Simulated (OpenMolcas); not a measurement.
**V³⁺: multiconfigurational calculation**

V³⁺, among 8 point charges of −1.6 e at 1.7 Å, cube (Oh), whose field is part of the energies. Computed at this level: state-averaged CASSCF, active space 2 electrons in the shell 3d, basis ANO-RCC-VDZP, DKH2 scalar Hamiltonian, spin-orbit coupling by RASSI with atomic mean-field integrals (OpenMolcas).

**Input file**
```
&GATEWAY
Coord
1

V 0.0 0.0 0.0
Basis=ANO-RCC-VDZP
Group=XYZ
NoMove
AngMom=0.0 0.0 0.0
AMFI
XField
4 Angstrom 0
0.981495 0.981495 0.981495 -1.600000
0.981495 0.981495 -0.981495 -1.600000
0.981495 -0.981495 0.981495 -1.600000
0.981495 -0.981495 -0.981495 -1.600000
&SEWARD
&RASSCF
FileOrb=start.orb
Symmetry=1
Spin=3
nActEl=2 0 0
Inactive=3 6
Ras2=5 0
CIRoot=10 10 1
SDav=10
CIMx=300
Iter=120 100
PrWF=0.3
OrbListing=Nothing
MaxOrb=0
SupSym
1
10 4 5 6 7 8 11 12 13 14 15
0
>>> COPY $Project.JobIph JOB001
&RASSCF
FileOrb=start.orb
Symmetry=1
Spin=1
nActEl=2 0 0
Inactive=3 6
Ras2=5 0
CIRoot=15 15 1
SDav=15
CIMx=300
Iter=120 100
PrWF=0.3
OrbListing=Nothing
MaxOrb=0
SupSym
1
10 4 5 6 7 8 11 12 13 14 15
0
>>> COPY $Project.JobIph JOB002
&RASSI
NrOfJobIphs=2 10 15
1 2 3 4 5 6 7 8 9 10
1 2 3 4 5 6 7 8 9 10 11 12 13 14 15
IphNames
JOB001
JOB002
EJob
SpinOrbit
DIPRint=1.0
SOCoupling=1000.0
Subsets=2
Property=9
'ANGMOM' 1 'ANGMOM' 2 'ANGMOM' 3 'MLTPL  1' 1 'MLTPL  1' 2 'MLTPL  1' 3
'AMFI' 1 'AMFI' 2 'AMFI' 3
SOProperty=3
'ANGMOM' 1 'ANGMOM' 2 'ANGMOM' 3
```

The file start.orb holds starting orbitals from an earlier step. A driver script formed the levels outside the program, from RASSI's spin-orbit matrix and the active-space energies, averaged over the components of each term or state.

Command:
```bash
OMP_NUM_THREADS=1 MOLCAS_MEM=1689 MOLCAS_PROJECT=a pymolcas a.inp > a.log  # once for each step of the input, in one work folder
```

**The program's output (extracts)**
```
--- SEWARD ---
Basis set label: V.ANO-RCC...5S4P2D1F.

      Electronic valence basis set:
      ------------------
      Associated Effective Charge  23.000000 au
      Associated Actual Charge     23.000000 au
      Nuclear Model: Point charge

      Shell  nPrim  nBasis  Cartesian Spherical Contaminant
         s      21       5        X
         p      15       4        X
         d      10       2                 X
         f       6       1                 X
                  Relativistic Douglas-Kroll-Hess integrals:
                    - DKH order of Hamiltonian: 2
                    - DKH order of Properties : 0
                  Atomic mean-field integrals
--- RASSCF ---
Wave function specifications:
      -----------------------------

      Number of closed shell electrons          18
      Number of electrons in active shells       2
      Max number of holes in RAS1 space          0
      Max nr of electrons in RAS3 space          0
      Number of inactive orbitals                9
      Number of active orbitals                  5
      Number of secondary orbitals              20
      Spin quantum number                      1.0
      State symmetry                             1
Orbital specifications:
      -----------------------

      Symmetry species                           1   2
                                                ag  au
      Frozen orbitals                            0   0
      Inactive orbitals                          3   6
      Active orbitals                            5   0
      RAS1 orbitals                              0   0
      RAS2 orbitals                              5   0
      RAS3 orbitals                              0   0
      Secondary orbitals                         7  13
      Deleted orbitals                           0   0
      Number of basis functions                 15  19
      Number of CSFs                            10
      Number of root(s) required                10
      Iter CI   SX   CI       RASSCF       Energy    max ROT     max BLB   max BLB  Level Ln srch  Step   QN
          iter iter root      energy       change     param      element    value   shift minimum  type update
 Nr of preliminary CI iterations:   1
        1   1    7    0  -958.19652833    0.00E+00  -2.66E-01*   6  12 2 -3.30E-01*  0.09   0.00    SX    NO
        2   1    7    0  -958.31177213   -1.15E-01*  9.60E-02    6  12 2  1.25E-01*  0.28   0.00    SX    NO
        3   1    6    0  -958.32037391   -8.60E-03* -3.33E-02    6  12 2 -2.80E-02*  0.19   0.00    SX    NO
        4   1    6    0  -958.32120019   -8.26E-04*  1.25E-02    6  12 2  1.39E-02*  0.22   0.00    SX    NO
        5   1    6    0  -958.32133472   -1.35E-04* -3.64E-03    6  12 2 -4.89E-03*  0.21   0.72    QN   YES
        6   1    4    0  -958.32135820   -2.35E-05* -6.92E-05    6   9 2  4.64E-05   0.21   1.01    QN   YES
        7   1    4    0  -958.32135821   -6.23E-09  -8.07E-06    6  12 2  1.28E-05   0.21   1.15    QN   YES
      Convergence after  7 iterations
        8   1    4    0  -958.32135821   -1.82E-10  -8.07E-06    6  12 2  9.55E-07   0.21   1.15    QN   YES
      Natural orbitals and occupation numbers for root  1
      sym 1:  -0.000000   0.000000   1.000000   0.000000   1.000000
      Natural orbitals and occupation numbers for root  2
      sym 1:  -0.000000   0.955185   0.044815   0.044815   0.955185
      Natural orbitals and occupation numbers for root  3
      sym 1:   0.000000   0.226272   0.773728   0.773728   0.226272
::    RASSCF root number  1 Total energy:   -958.39379777
::    RASSCF root number  2 Total energy:   -958.35231041
::    RASSCF root number  3 Total energy:   -958.35231041
::    RASSCF root number  4 Total energy:   -958.35231041
::    RASSCF root number  5 Total energy:   -958.32318619
::    RASSCF root number  6 Total energy:   -958.32318619
::    RASSCF root number  7 Total energy:   -958.32318619
::    RASSCF root number  8 Total energy:   -958.26443150
::    RASSCF root number  9 Total energy:   -958.26443150
::    RASSCF root number 10 Total energy:   -958.26443150
--- RASSCF ---
Wave function specifications:
      -----------------------------

      Number of closed shell electrons          18
      Number of electrons in active shells       2
      Max number of holes in RAS1 space          0
      Max nr of electrons in RAS3 space          0
      Number of inactive orbitals                9
      Number of active orbitals                  5
      Number of secondary orbitals              20
      Spin quantum number                      0.0
      State symmetry                             1
Orbital specifications:
      -----------------------

      Symmetry species                           1   2
                                                ag  au
      Frozen orbitals                            0   0
      Inactive orbitals                          3   6
      Active orbitals                            5   0
      RAS1 orbitals                              0   0
      RAS2 orbitals                              5   0
      RAS3 orbitals                              0   0
      Secondary orbitals                         7  13
      Deleted orbitals                           0   0
      Number of basis functions                 15  19
      Number of CSFs                            15
      Number of root(s) required                15
      Iter CI   SX   CI       RASSCF       Energy    max ROT     max BLB   max BLB  Level Ln srch  Step   QN
          iter iter root      energy       change     param      element    value   shift minimum  type update
 Nr of preliminary CI iterations:   1
        1   1    4    0  -958.25104817    0.00E+00   2.57E-02    7  14 1 -6.19E-03*  0.21   0.00    SX    NO
        2   1    6    0  -958.25190873   -8.61E-04* -6.49E-03    4  10 2 -1.36E-02*  0.18   0.00    SX    NO
        3   1    6    0  -958.25199225   -8.35E-05*  3.94E-03    4  10 2  3.12E-03*  0.19   0.00    SX    NO
        4   1    5    0  -958.25200548   -1.32E-05* -1.49E-03    4  10 2 -1.91E-03*  0.19   0.00    SX    NO
        5   1    5    0  -958.25200785   -2.37E-06* -4.84E-04    4  10 2  7.25E-04*  0.19   0.70    QN   YES
        6   1    3    0  -958.25200840   -5.55E-07*  9.01E-06    4  10 2 -1.15E-05   0.19   1.01    QN   YES
        7   1    3    0  -958.25200840   -3.23E-10   1.71E-06    4  10 2 -2.92E-06   0.19   1.24    QN   YES
      Convergence after  7 iterations
        8   1    3    0  -958.25200840   -1.41E-11   1.71E-06    6   8 2  8.06E-08   0.19   1.24    QN   YES
      Natural orbitals and occupation numbers for root  1
      sym 1:   0.977031   0.977031   0.008025   0.007294   0.030619
      Natural orbitals and occupation numbers for root  2
      sym 1:   0.977031   0.977031   0.022600   0.023331   0.000006
      Natural orbitals and occupation numbers for root  3
      sym 1:   0.863597   0.863597   0.090935   0.090935   0.090935
::    RASSCF root number  1 Total energy:   -958.32752514
::    RASSCF root number  2 Total energy:   -958.32752514
::    RASSCF root number  3 Total energy:   -958.28475955
::    RASSCF root number  4 Total energy:   -958.28465444
::    RASSCF root number  5 Total energy:   -958.28465444
::    RASSCF root number  6 Total energy:   -958.28465444
::    RASSCF root number  7 Total energy:   -958.26172088
::    RASSCF root number  8 Total energy:   -958.26172088
::    RASSCF root number  9 Total energy:   -958.26172088
::    RASSCF root number 10 Total energy:   -958.22182604
::    RASSCF root number 11 Total energy:   -958.22182604
::    RASSCF root number 12 Total energy:   -958.21975078
::    RASSCF root number 13 Total energy:   -958.21975078
::    RASSCF root number 14 Total energy:   -958.21975078
::    RASSCF root number 15 Total energy:   -958.09828582
--- RASSI ---
SPIN-FREE ENERGIES:
  (Shifted by EMIN (a.u.) =       -958.3937977663)

 SF State       Relative EMIN(au)   Rel lowest level(eV)    D:o, cm**(-1)      L_eff

     1             0.0000000000        0.0000000000              0.0000         3.0
     2             0.0414873553        1.1289284496           9105.4220         3.0
     3             0.0414873553        1.1289284496           9105.4220         3.0
     4             0.0414873553        1.1289284496           9105.4220         3.0
    11             0.0662726269        1.8033700486          14545.1604         2.7
    12             0.0662726269        1.8033700486          14545.1604         2.7
     7             0.0706115718        1.9214387533          15497.4487         2.8
     5             0.0706115718        1.9214387533          15497.4487         2.8
     6             0.0706115718        1.9214387533          15497.4487         2.8
    13             0.1090382143        2.9670809647          23931.1219         3.8
    14             0.1091433298        2.9699413046          23954.1921         2.5
    15             0.1091433298        2.9699413046          23954.1921         2.5
    16             0.1091433298        2.9699413046          23954.1921         2.5
     8             0.1293662695        3.5202355260          28392.6143         1.3
     9             0.1293662695        3.5202355260          28392.6143         1.3
    10             0.1293662695        3.5202355260          28392.6143         1.3
    17             0.1320768872        3.5939951908          28987.5261         4.0
    18             0.1320768872        3.5939951908          28987.5261         4.0
    19             0.1320768872        3.5939951908          28987.5261         4.0
    20             0.1719717269        4.6795890839          37743.4314         3.5
    21             0.1719717269        4.6795890839          37743.4314         3.5
    22             0.1740469825        4.7360596658          38198.8973         3.7
    23             0.1740469825        4.7360596658          38198.8973         3.7
    24             0.1740469825        4.7360596658          38198.8973         3.7
    25             0.2955119427        8.0412896119          64857.3747         0.9
     Dipole printing threshold changed to   1.00000000E+00
Eigenvalues of complex Hamiltonian:
   -----------------------------------
  (Shifted by EMIN (a.u.) =       -958.3937977663)

 SO State       Relative EMIN(au)   Rel lowest level(eV)    D:o, cm**(-1)     J-value

     1            -0.0000493622        0.0000000000              0.0000         2.5
     2            -0.0000493622        0.0000000000              0.0000         2.6
     3            -0.0000493622        0.0000000000              0.0000         2.5
     4             0.0409809820        1.1164925450           9005.1197         2.4
     5             0.0412355056        1.1234184845           9060.9811         2.5
     6             0.0412355056        1.1234184845           9060.9811         2.5
     7             0.0412355056        1.1234184845           9060.9811         2.5
     8             0.0416045083        1.1334595582           9141.9679         2.6
     9             0.0416045083        1.1334595582           9141.9679         2.7
    10             0.0417101887        1.1363352697           9165.1620         2.7
    11             0.0417101887        1.1363352697           9165.1620         2.7
    12             0.0417101887        1.1363352697           9165.1620         2.6
    13             0.0660908219        1.7997660963          14516.0925         2.2
    14             0.0660908219        1.7997660963          14516.0925         2.1
    15             0.0700674625        1.9079759989          15388.8643         2.2
    16             0.0700674625        1.9079759989          15388.8643         2.2
    17             0.0700674625        1.9079759989          15388.8643         2.1
    18             0.0703315911        1.9151633050          15446.8338         2.2
    19             0.0703315911        1.9151633050          15446.8338         2.3
    20             0.0711912370        1.9385554614          15635.5042         3.0
    21             0.0711912370        1.9385554614          15635.5042         3.0
    22             0.0711912370        1.9385554614          15635.5042         2.1
    23             0.0716987403        1.9523653291          15746.8883         2.9
    24             0.1090593577        2.9689995202          23946.5961         2.0
    25             0.1090593577        2.9689995202          23946.5961         1.7
    26             0.1090593577        2.9689995202          23946.5961         2.0
    27             0.1090653272        2.9691619574          23947.9062         3.0
    28             0.1287293313        3.5042467688          28263.6563         0.9
    29             0.1290403072        3.5127088551          28331.9076         1.2
    30             0.1290403072        3.5127088551          28331.9076         1.2
    31             0.1290403072        3.5127088551          28331.9076         1.2
    32             0.1296928610        3.5304657491          28475.1266         1.2
    33             0.1296928610        3.5304657491          28475.1266         2.0
    34             0.1297733724        3.5326565748          28492.7968         1.8
    35             0.1297733724        3.5326565748          28492.7968         1.2
    36             0.1297733724        3.5326565748          28492.7968         1.8
    37             0.1321067240        3.5961503067          29004.9083         3.7
    38             0.1321067240        3.5961503067          29004.9083         1.6
    39             0.1321067240        3.5961503067          29004.9083         3.7
    40             0.1719897680        4.6814232214          37758.2247         2.6
    41             0.1719897680        4.6814232214          37758.2247         3.0
Weights of the five most important spin-orbit-free states for each spin-orbit state.

 SO State  Total energy (au)           Spin-free states, spin, and weights
 -------------------------------------------------------------------------------------------------------
    1        -0.000049       1 1.0  0.9989    3 1.0  0.0004    4 1.0  0.0004    2 1.0  0.0002   14 0.0  0.0000
    2        -0.000049       1 1.0  0.9989    2 1.0  0.0005    3 1.0  0.0003    4 1.0  0.0002   15 0.0  0.0001
    3        -0.000049       1 1.0  0.9989    4 1.0  0.0004    2 1.0  0.0003    3 1.0  0.0003   16 0.0  0.0000
    4         0.040981       2 1.0  0.3333    4 1.0  0.3333    3 1.0  0.3333    1 1.0  0.0000    5 1.0  0.0000
    5         0.041236       3 1.0  0.4976    2 1.0  0.4532    4 1.0  0.0471    1 1.0  0.0010    6 1.0  0.0004
    6         0.041236       3 1.0  0.4931    4 1.0  0.4520    2 1.0  0.0528    1 1.0  0.0010    7 1.0  0.0004
    7         0.041236       4 1.0  0.4988    2 1.0  0.4918    3 1.0  0.0073    1 1.0  0.0010    7 1.0  0.0005
    8         0.041605       3 1.0  0.5041    4 1.0  0.3400    2 1.0  0.1508   11 0.0  0.0017    6 1.0  0.0011
    9         0.041605       2 1.0  0.5125    4 1.0  0.3233    3 1.0  0.1591   12 0.0  0.0017    5 1.0  0.0012
   10         0.041710       4 1.0  0.4923    3 1.0  0.3586    2 1.0  0.1481    7 1.0  0.0004    5 1.0  0.0002
   11         0.041710       4 1.0  0.4971    2 1.0  0.3442    3 1.0  0.1578    7 1.0  0.0004    6 1.0  0.0002
   12         0.041710       2 1.0  0.5068    3 1.0  0.4826    4 1.0  0.0096    5 1.0  0.0004    6 1.0  0.0004
```

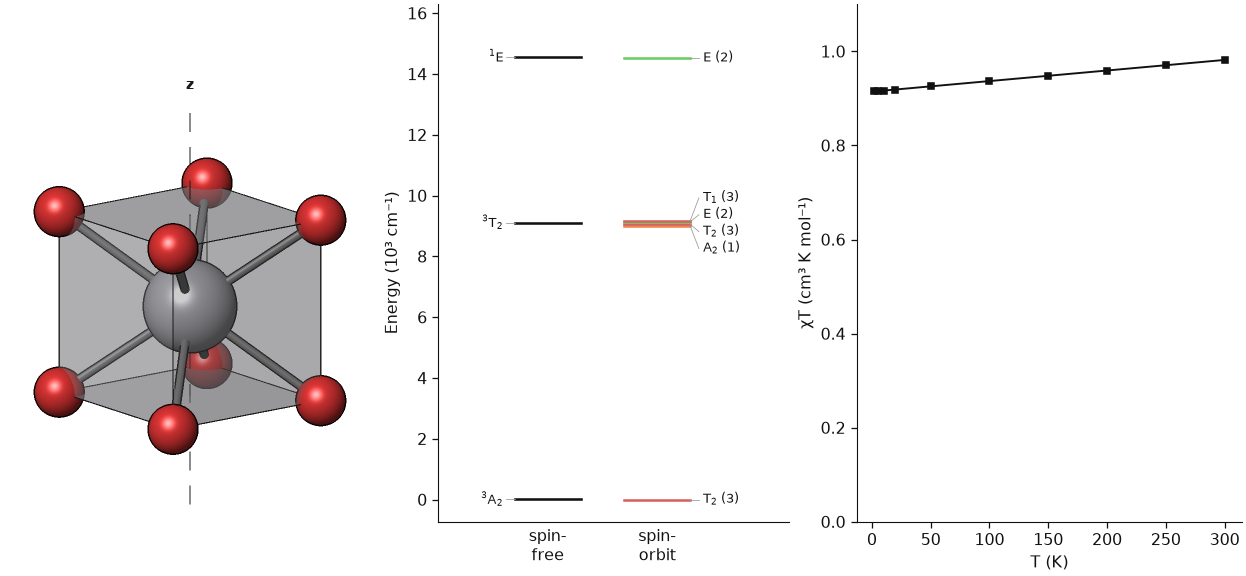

V³⁺ (3d²) among 8 point charges of −1.6 e at 1.7 Å, arranged as: cube (Oh), with its levels and susceptibility. Labels give the representation in O, Td, D4 or D3 as the site allows (double group for half-integer spin) where it could be assigned and, in brackets, the degeneracy; spin-free states, where drawn, share the zero of the spin-orbit levels. Powder susceptibility by Van Vleck's formula. The ground level is T₂, 3-fold degenerate, 100 % from states of spin multiplicity 3. The next level lies at 9,010 cm⁻¹ (A₂). The lowest spin-free state is ³A₂, from the free-ion F term; of the same spin there follows at 9,110 cm⁻¹ (³T₂) above it. χT is 0.915 cm³ K mol⁻¹ at 2 K and 0.982 at 300 K, an effective moment of 2.80 μB.

**Summary**

```
                                 quantity                                                                 value
                                  outcome                                                             converged
      energy of the lowest spin-free term                                                    −958.39380 hartree
    energy of the lowest spin-orbit level                                                    −958.39385 hartree
largest spread among components of a term                                                              0.0 cm⁻¹
                                 hardware  1 thread of Arm Neoverse V2, 24 GiB of memory available, shared host
                                wall time                                                                   4 s
```

**Notes**

Without dynamic correlation the splittings between terms come out too large, often by 20 to 50 %. To bear in mind: point charges lack covalency, field too small at true ligand charges.
